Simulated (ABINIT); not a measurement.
## NaHO (P4/nmm): a self-consistent loop beyond G0W0, cycle by cycle

How far does self-consistency move the gap of NaHO (P4/nmm)?

Calculated with ABINIT 10.8.3; LDA and many-body steps on it, plane waves.

## Step 1: The structure

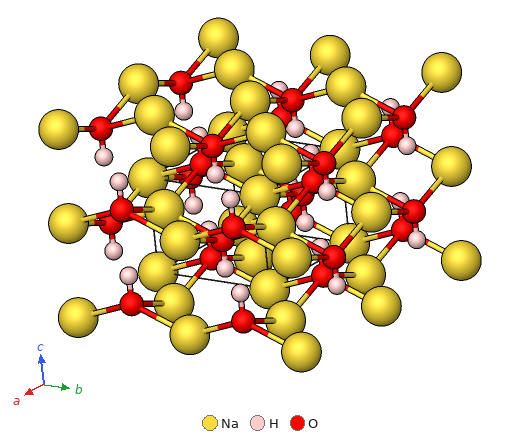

The cell as given, slightly off an axis (sodium yellow, hydrogen pink, oxygen red). 2×2×2 cells are drawn. Some periodic images of atoms are drawn too.

The cell and positions are those that the Materials Project relaxed with its own functionals (PBE, PBE+U or r2SCAN), kept fixed.

## Step 2: Empty states on the mesh, 2×2×4 mesh, 61 bands

This step: ABINIT 10.8.3; DFT, LDA, plane waves, norm-conserving pseudopotentials.

The sums over transitions need many empty states on a uniform mesh; this step solves for them.

File run.abi:

```
acell 3*1.0 Angstrom
rprim 
  4.410346716200 0.000000000000 0.000000000000
  0.000000000000 4.410346716200 0.000000000000
  0.000000000000 0.000000000000 3.215392708200
ntypat 3
znucl 11 1 8
natom 6
typat 1 1 2 2 3 3
xred 
  0.000000000000 0.000000000000 0.000000000000
  0.500000000000 0.500000000000 0.000000000000
  0.000000000000 0.500000000000 0.535675870000
  0.500000000000 0.000000000000 0.464324130000
  0.000000000000 0.500000000000 0.235235840000
  0.500000000000 0.000000000000 0.764764160000
pp_dirpath "pseudos"
pseudos "Na.upf, H.upf, O.upf"
ecut 38
ngkpt 2 2 4
nshiftk 1
shiftk 0 0 0
kptopt 1
chksymbreak 0
iscf -2
irdden 1
istwfk *1
nband 61
nbdbuf 4
tolwfr 1e-09
nstep 60
prtvol 0
indata_prefix "in"
outdata_prefix "out"
tmpdata_prefix "tmp"
```

Command:

```console
OMP_NUM_THREADS=1 mpirun -n 4 abinit run.abi > log
```

Numbers of over 12 decimals in the logs are rounded to 6 here.

The program printed:

```text
.Version 10.8.3 of ABINIT. v10.8.2 released Aug 2026.

 Symmetries : space group P4/n m m (#129); Bravais tP (primitive tetrag.)
[... echo of the input left out ...]
== DATASET  1 ==================================================================
-   mpi_nproc: 4, omp_nthreads: 1 (-1 if OMP is not activated)

--- !DatasetInfo
iteration_state: {dtset: 1, }
dimensions: {natom: 6, nkpt: 9, mband: 61, nsppol: 1, nspinor: 1, nspden: 1, mpw: 4789, }
cutoff_energies: {ecut:  38.0, pawecutdg:  -1.0, }
[...]
0.96706    0.99305    1.10211    1.16696    1.16696    1.17562    1.22443    1.26807
   1.31114    1.31114    1.36127    1.36127    1.36583    1.43140    1.44226    1.47263
   1.52651    1.52651    1.54058    1.60434    1.64834
 prteigrs : prtvol=0 or 1, do not print more k-points.

== END DATASET(S) ==============================================================
================================================================================

 -outvars: echo values of variables after computation  --------
            nband          61
             nkpt           9
          spgroup         129
 [... the other variables as echoed above ...]

 Calculation completed.
```

Elapsed: 30 s, on 4 MPI ranks of Intel Xeon Platinum 8259CL at 2.50GHz (Skylake/Cascade Lake), shared host; peak memory 0.33 GiB; 2 min of CPU time.

This step gave:

| Item | Value |
| --- | --- |
| gap | 3.194 eV |
| k of the valence top | 0.5, 0.5, 0 |
| k of the conduction bottom | 0, 0, 0 |
| least direct gap | 3.241 eV |
| k points computed | 9 |
| lowest point of the top converged band, above the valence top | 40.05 eV |

On this mesh the gap is 3.194 eV.

The density comes from a self-consistent run that is not shown.

## Step 3: Screening, 2×2×4 mesh, 57 bands, screening to 106.1 eV

The RPA dielectric matrix is built and inverted for each q.

This step: RPA screening on LDA, plane waves, norm-conserving pseudopotentials.

run.abi, as its differences from that of step 2:

```diff
@@ -24,10 +24,11 @@
 chksymbreak 0
-iscf -2
-irdden 1
 istwfk *1
-nband 61
-nbdbuf 4
-tolwfr 1e-09
-nstep 60
-prtvol 0
+occopt 1
+irdwfk 1
+optdriver 3
+nband 57
+ecuteps 3.9
+inclvkb 2
+awtr 1
+symchi 1
 indata_prefix "in"
```

The program printed:

```text
.Version 10.8.3 of ABINIT. v10.8.2 released Aug 2026.

 Symmetries : space group P4/n m m (#129); Bravais tP (primitive tetrag.)
[... echo of the input left out ...]
== DATASET  1 ==================================================================
-   mpi_nproc: 4, omp_nthreads: 1 (-1 if OMP is not activated)

--- !DatasetInfo
iteration_state: {dtset: 1, }
dimensions: {natom: 6, nkpt: 9, mband: 57, nsppol: 1, nspinor: 1, nspden: 1, mpw: 4789, }
cutoff_energies: {ecut:  38.0, pawecutdg:  -1.0, }
electrons: {nelect:   3.20000000E+01, charge:   0.00000000E+00, occopt:   1.00000000E+00, tsmear:   1.00000000E-02, }

 SCREENING: Calculation of the susceptibility and dielectric matrices

 Based on a program developped by R.W. Godby, V. Olevano, G. Onida, and L. Reining.
 Incorporated in ABINIT by V. Olevano, G.-M. Rignanese, and M. Torrent.
.Using double precision arithmetic ; gwpc =  8

[... cell and pseudopotentials left out ...]
--------------------------------------------------------------------------------

 ==== K-mesh for the wavefunctions ====
 Number of points in the irreducible wedge :     9
[... list of points left out ...]
 Together with 16 symmetry operations and time-reversal symmetry
 yields    16 points in the full Brillouin Zone.

 ==== Q-mesh for the screening function ====
 Number of points in the irreducible wedge :     9
[... list of points left out ...]
 Together with 16 symmetry operations and time-reversal symmetry
 yields    16 points in the full Brillouin Zone.

 setmesh: FFT mesh size selected  =    32x   32x   24
          total number of points  =        24576

 vcoul_init : cutoff-mode = AUXILIARY_FUNCTION
 q-points for optical limit:   1
     1)      0.000010    0.000020    0.000030

- screening: taking advantage of time-reversal symmetry
- Maximum band index for partially occupied states nbvw = 16
- Remaining bands to be divided among processors   nbcw = 41
- Number of bands treated by each node ~10

 Number of electrons calculated from density =   32.0000; Expected =   32.0000
 average of density, n =  0.075818
 r_s =    1.4657
 omega_plasma =   26.5609 [eV]

 calculating chi0 at frequencies [eV] :
  1    0.000000E+00    0.000000E+00
  2    0.000000E+00    2.656089E+01

--------------------------------------------------------------------------------
  q-point number  1        q = ( 0.000000, 0.000000, 0.000000) [r.l.u.]
--------------------------------------------------------------------------------
[... chi0 elements left out ...]
 For q-point:  0.000010 0.000020 0.000030
  dielectric constant =   2.3442
  dielectric constant without local fields =   2.5605

  Average fulfillment of the sum rule on Im[epsilon] for q-point    1 :     30.87  [%]
[... wings left out ...]
  q-point number  2        q = ( 0.500000, 0.000000, 0.000000) [r.l.u.]
--------------------------------------------------------------------------------
[... chi0 elements left out ...]
  Average fulfillment of the sum rule on Im[epsilon] for q-point    2 :     38.86  [%]

 [... 7 further q-points ...]
```

The job ended after 28 s (4 MPI ranks; peak memory 0.89 GiB; 1.9 min of CPU time).

This step gave:

```yaml
eps_infinity_with_local_fields_on_this_mesh_along_the_program_s_q_direction: 2.344
the_same_without_local_fields: 2.561
plasma_frequency: 26.56 eV
plane_waves_in_the_screening_matrix: 161
```

Local fields lower ε∞ by 8 %. On a Γ-centred mesh this coarse the value itself is usually too large, while a short band sum pulls it down.

## Step 4: G0W0

The self-energy is evaluated for the states that the input lists, and the levels follow from it, in one-shot runs by the linearised quasiparticle equation.

This step: G0W0 on LDA, plane waves, norm-conserving pseudopotentials.

run.abi, as its differences from that of step 3:

```diff
@@ -27,8 +27,17 @@
 irdwfk 1
-optdriver 3
+optdriver 4
 nband 57
+gwcalctyp 0
+ecutsigx 38
+symsigma 1
+nkptgw 2
+kptgw 
+  0.5000000000 0.5000000000 0.0000000000
+  0.0000000000 0.0000000000 0.0000000000
+bdgw 
+  15 18
+  15 18
 ecuteps 3.9
-inclvkb 2
-awtr 1
-symchi 1
+irdscr 1
+ppmodel 1
 indata_prefix "in"
```

The program printed:

```text
.Version 10.8.3 of ABINIT. v10.8.2 released Aug 2026.

 Symmetries : space group P4/n m m (#129); Bravais tP (primitive tetrag.)
[... echo of the input left out ...]
== DATASET  1 ==================================================================
-   mpi_nproc: 4, omp_nthreads: 1 (-1 if OMP is not activated)

--- !DatasetInfo
iteration_state: {dtset: 1, }
dimensions: {natom: 6, nkpt: 9, mband: 57, nsppol: 1, nspinor: 1, nspden: 1, mpw: 4789, }
cutoff_energies: {ecut:  38.0, pawecutdg:  -1.0, }
electrons: {nelect:   3.20000000E+01, charge:   0.00000000E+00, occopt:   1.00000000E+00, tsmear:   1.00000000E-02, }

 SIGMA: Calculation of the GW corrections

 Based on a program developped by R.W. Godby, V. Olevano, G. Onida, and L. Reining.
 Incorporated in ABINIT by V. Olevano, G.-M. Rignanese, and M. Torrent.
.Using double precision arithmetic ; gwpc =  8

[... cell and pseudopotentials left out ...]
--------------------------------------------------------------------------------

 ==== K-mesh for the wavefunctions ====
 Number of points in the irreducible wedge :     9
[... list of points left out ...]
 Together with 16 symmetry operations and time-reversal symmetry
 yields    16 points in the full Brillouin Zone.

 ==== Q-mesh for screening function ====
 Number of points in the irreducible wedge :     9
[... list of points left out ...]
 Together with 16 symmetry operations and time-reversal symmetry
 yields    16 points in the full Brillouin Zone.

 vcoul_init : cutoff-mode = AUXILIARY_FUNCTION
 q-points for optical limit:   1
     1)      0.000010    0.000020    0.000030
 setmesh: FFT mesh size selected  =    48x   48x   36
          total number of points  =        82944

 Number of electrons calculated from density =   32.0000; Expected =   32.0000
 average of density, n =  0.075818
 r_s =    1.4657
 omega_plasma =   26.5609 [eV]

 === KS Band Gaps ===
  >>>> For spin  1
   Minimum direct gap =   3.2410 [eV], located at k-point      :   0.0000  0.0000  0.0000
   Fundamental gap    =   3.1944 [eV], Top of valence bands at :   0.5000  0.5000  0.0000
                                       Bottom of conduction at :   0.0000  0.0000  0.0000
 SIGMA fundamental parameters:
 PLASMON POLE MODEL  1
 number of plane-waves for SigmaX                 4789
 number of plane-waves for SigmaC and W            161
 number of plane-waves for wavefunctions          4789
 number of bands                                    57
 number of independent spin polarizations            1
 number of spinorial components                      1
 number of k-points in IBZ                           9
 number of q-points in IBZ                           9
 number of symmetry operations                      16
 number of k-points in BZ                           16
 number of q-points in BZ                           16
 number of frequencies for dSigma/dE                 9
 frequency step for dSigma/dE [eV]                0.25
 number of omega for Sigma on real axis              0
 max omega for Sigma on real axis  [eV]           0.00
 zcut for avoiding poles [eV]                     0.10

 EPSILON^-1 parameters (SCR file):
 dimension of the eps^-1 matrix on file            161
 dimension of the eps^-1 matrix used               161
 number of plane-waves for wavefunctions          4789
 number of bands                                    57
 number of q-points in IBZ                           9
 number of frequencies                               2
 number of real frequencies                          1
 number of imag frequencies                          1

 matrix elements of self-energy operator (all in [eV])

 Perturbative Calculation

--- !SelfEnergy_ee
iteration_state: {dtset: 1, }
kpoint     : [   0.500,    0.500,    0.000, ]
spin       : 1
KS_gap     :    6.001
QP_gap     :    9.239
Delta_QP_KS:    3.238
data: !SigmaeeData |
     Band     E0 <VxcDFT>   SigX SigC(E0)      Z dSigC/dE  Sig(E)    E-E0       E
       15  -0.607 -18.975 -24.863   4.367   0.795  -0.257 -20.185  -1.209  -1.817
       16  -0.607 -18.975 -24.863   4.367   0.795  -0.257 -20.185  -1.209  -1.817
       17   5.394 -10.520  -5.329  -2.842   0.864  -0.157  -8.491   2.029   7.423
       18   5.394 -10.520  -5.329  -2.842   0.864  -0.157  -8.491   2.029   7.423

--- !SelfEnergy_ee
iteration_state: {dtset: 1, }
kpoint     : [   0.000,    0.000,    0.000, ]
spin       : 1
KS_gap     :    3.241
QP_gap     :    6.243
Delta_QP_KS:    3.002
data: !SigmaeeData |
     Band     E0 <VxcDFT>   SigX SigC(E0)      Z dSigC/dE  Sig(E)    E-E0       E
       15  -0.654 -18.927 -24.845   4.367   0.796  -0.257 -20.161  -1.234  -1.888
       16  -0.654 -18.927 -24.845   4.367   0.796  -0.257 -20.161  -1.234  -1.888
       17   2.587 -10.080  -5.449  -2.600   0.870  -0.150  -8.313   1.767   4.354
       18   6.670 -10.454  -4.999  -2.929   0.862  -0.161  -8.278   2.177   8.846

== END DATASET(S) ==============================================================
================================================================================

 -outvars: echo values of variables after computation  --------
           etotal      0.0000000000E+00
            nband          57
             nkpt           9
          spgroup         129
 [... the other variables as echoed above ...]

 Calculation completed.
```

The job ended after 7 s (4 MPI ranks; peak memory 0.63 GiB).

This step gave:

* G0W0 gap on the points computed: 6.171 eV
* starting gap on the mesh: 3.194 eV
* k of the valence top: 0.5, 0.5, 0
* k of the conduction bottom: 0, 0, 0
* Z at the valence top: 0.795
* Z at the conduction bottom: 0.87
* least direct G0W0 gap on the computed points: 6.242 eV

The gap on the mesh goes from 3.19 eV to 6.17 eV, a correction of +2.98 eV.

## Step 5: evGW0, cycle 1

This step: evGW0 on LDA, plane waves, norm-conserving pseudopotentials.

run.abi, as its differences from that of step 4:

```diff
@@ -29,12 +29,26 @@
 nband 57
-gwcalctyp 0
+gwcalctyp 10
 ecutsigx 38
 symsigma 1
-nkptgw 2
+nkptgw 9
 kptgw 
+  0.0000000000 0.0000000000 0.0000000000
+  0.5000000000 0.0000000000 0.0000000000
   0.5000000000 0.5000000000 0.0000000000
-  0.0000000000 0.0000000000 0.0000000000
+  0.0000000000 0.0000000000 0.2500000000
+  0.5000000000 0.0000000000 0.2500000000
+  0.5000000000 0.5000000000 0.2500000000
+  0.0000000000 0.0000000000 0.5000000000
+  0.5000000000 0.0000000000 0.5000000000
+  0.5000000000 0.5000000000 0.5000000000
 bdgw 
-  15 18
-  15 18
+  11 26
+  11 26
+  11 26
+  11 26
+  11 26
+  11 26
+  11 26
+  11 26
+  11 26
 ecuteps 3.9
```

The program printed:

```text
.Version 10.8.3 of ABINIT. v10.8.2 released Aug 2026.

 Symmetries : space group P4/n m m (#129); Bravais tP (primitive tetrag.)
[... echo of the input left out ...]
== DATASET  1 ==================================================================
-   mpi_nproc: 4, omp_nthreads: 1 (-1 if OMP is not activated)

--- !DatasetInfo
iteration_state: {dtset: 1, }
dimensions: {natom: 6, nkpt: 9, mband: 57, nsppol: 1, nspinor: 1, nspden: 1, mpw: 4789, }
cutoff_energies: {ecut:  38.0, pawecutdg:  -1.0, }
electrons: {nelect:   3.20000000E+01, charge:   0.00000000E+00, occopt:   1.00000000E+00, tsmear:   1.00000000E-02, }

 SIGMA: Calculation of the GW corrections

 Based on a program developped by R.W. Godby, V. Olevano, G. Onida, and L. Reining.
 Incorporated in ABINIT by V. Olevano, G.-M. Rignanese, and M. Torrent.
.Using double precision arithmetic ; gwpc =  8

[... cell and pseudopotentials left out ...]
--------------------------------------------------------------------------------

 ==== K-mesh for the wavefunctions ====
 Number of points in the irreducible wedge :     9
[... list of points left out ...]
 Together with 16 symmetry operations and time-reversal symmetry
 yields    16 points in the full Brillouin Zone.

 ==== Q-mesh for screening function ====
 Number of points in the irreducible wedge :     9
[... list of points left out ...]
 Together with 16 symmetry operations and time-reversal symmetry
 yields    16 points in the full Brillouin Zone.

 vcoul_init : cutoff-mode = AUXILIARY_FUNCTION
 q-points for optical limit:   1
     1)      0.000010    0.000020    0.000030
 setmesh: FFT mesh size selected  =    48x   48x   36
          total number of points  =        82944

 Number of electrons calculated from density =   32.0000; Expected =   32.0000
[...]
spin       : 1
KS_gap     :    7.881
QP_gap     :   11.181
Delta_QP_KS:    3.300
data: !SigmaeeData |
     Band     E_DFT   <VxcDFT>   E(N-1)  <Hhartree>   SigX  SigC[E(N-1)]    Z     dSigC/dE  Sig[E(N)]  DeltaE  E(N)_pert E(N)_diago
[...]
--- !SelfEnergy_ee
iteration_state: {dtset: 1, }
kpoint     : [   0.500,    0.500,    0.500, ]
spin       : 1
KS_gap     :    9.078
QP_gap     :   12.438
Delta_QP_KS:    3.360
data: !SigmaeeData |
     Band     E_DFT   <VxcDFT>   E(N-1)  <Hhartree>   SigX  SigC[E(N-1)]    Z     dSigC/dE  Sig[E(N)]  DeltaE  E(N)_pert E(N)_diago
[...]
25    17.271   -12.248    17.271    29.519    -4.906    -3.965     0.802    -0.246    -9.539     2.709    19.981    20.648
       26    17.271   -12.248    17.271    29.519    -4.906    -3.965     0.802    -0.246    -9.539     2.709    19.981    20.648

 New Fermi energy :        4.576405E-02 Ha ,    1.245303E+00 eV

 === QP Band Gaps ===
  >>>> For spin  1
   Minimum direct gap =   6.8239 [eV], located at k-point      :   0.0000  0.0000  0.0000
   Fundamental gap    =   6.7463 [eV], Top of valence bands at :   0.5000  0.5000  0.0000
                                       Bottom of conduction at :   0.0000  0.0000  0.0000

 writing QP data on file : out_QPS

 Convergence of QP corrections
 >>>>> For spin  1 <<<<<
.  kptgw no:  1; Maximum DeltaE = (  -1.234   0.000) for band index: 16
.  kptgw no:  2; Maximum DeltaE = (  -1.383   0.000) for band index: 15
.  kptgw no:  3; Maximum DeltaE = (  -1.562   0.000) for band index: 11
[...]
.  kptgw no:  8; Maximum DeltaE = (   2.812   0.000) for band index:  9
.  kptgw no:  9; Maximum DeltaE = (  -1.311  -0.000) for band index: 15

== END DATASET(S) ==============================================================
================================================================================

 -outvars: echo values of variables after computation  --------
           etotal      0.0000000000E+00
            nband          57
             nkpt           9
          spgroup         129
 [... the other variables as echoed above ...]

 Calculation completed.
```

It took 75 s on 4 MPI ranks; peak memory 1.4 GiB; 5 min of CPU time.

This step gave:

* quasiparticle gap on the mesh: 6.746 eV
* gap of the density functional on the mesh: 3.194 eV
* k of the valence top: 0.5, 0.5, 0
* k of the conduction bottom: 0, 0, 0
* Z at the valence top: 0.795
* Z at the conduction bottom: 0.87
* least direct quasiparticle gap on the computed points: 6.823 eV

Against G0W0 in ABINIT (2×2×4 mesh, 57 bands, screening to 106.1 eV, Godby-Needs plasmon pole), the gap moves by +0.575 eV. This first cycle still uses the starting levels; it takes the full correction, at all points of the mesh, and its linearised value is 6.171 eV.

## Step 6: evGW0, cycle 2

The corrected levels of the last cycle go back in.

run.abi, as its differences from that of step 5:

```diff
@@ -56,2 +56,3 @@
 ppmodel 1
+irdqps 1
 indata_prefix "in"
```

The program printed:

```text
.Version 10.8.3 of ABINIT. v10.8.2 released Aug 2026.

 Symmetries : space group P4/n m m (#129); Bravais tP (primitive tetrag.)
[... echo of the input left out ...]
== DATASET  1 ==================================================================
-   mpi_nproc: 4, omp_nthreads: 1 (-1 if OMP is not activated)

--- !DatasetInfo
iteration_state: {dtset: 1, }
dimensions: {natom: 6, nkpt: 9, mband: 57, nsppol: 1, nspinor: 1, nspden: 1, mpw: 4789, }
cutoff_energies: {ecut:  38.0, pawecutdg:  -1.0, }
[...]
.  kptgw no:  3; Maximum DeltaE = (  -0.148  -0.000) for band index:  9
[...]
.  kptgw no:  8; Maximum DeltaE = (   0.066   0.000) for band index: 15
.  kptgw no:  9; Maximum DeltaE = (   0.064   0.000) for band index: 15

== END DATASET(S) ==============================================================
================================================================================

 -outvars: echo values of variables after computation  --------
           etotal      0.0000000000E+00
            nband          57
             nkpt           9
          spgroup         129
 [... the other variables as echoed above ...]

 Calculation completed.
```

The job ended after 80 s (4 MPI ranks; peak memory 1.4 GiB).

This step gave:

```
quasiparticle gap on the mesh                         : 6.649 eV
gap of the density functional on the mesh             : 3.194 eV
k of the valence top                                  : 0.5, 0.5, 0
k of the conduction bottom                            : 0, 0, 0
least direct quasiparticle gap on the computed points : 6.722 eV
```

Against the cycle before, the gap moves by −0.097 eV.

(Part 1 of 3 ends here.)

[Paths, hosts, dates, memory and timing lines, banners, echoed tables and standing remarks are left out of the program output.]

[Logs are printed without paths, hosts, clocks, repeated set-up lines and the standing remarks that a program may print on its own settings, such as how far it seeks lower states.]

[Runs of the session that timed out or met a known fault of the program may be left out.]

[Hosts, paths, dates, database ids (printed as entryN), source tags and the programs' standing remarks are cut or masked in the printed files.]

[G0W0 gaps are taken among the corrected bands and points alone; a level outside them can change the order at an edge.]

[Where the unnamed code stands beside ABINIT at settings called matched, ABINIT's density can come from a denser mesh and the files from another edition; pairs whose starting gaps differed by over 0.03 eV were left out, so agreement reads better than it is.]
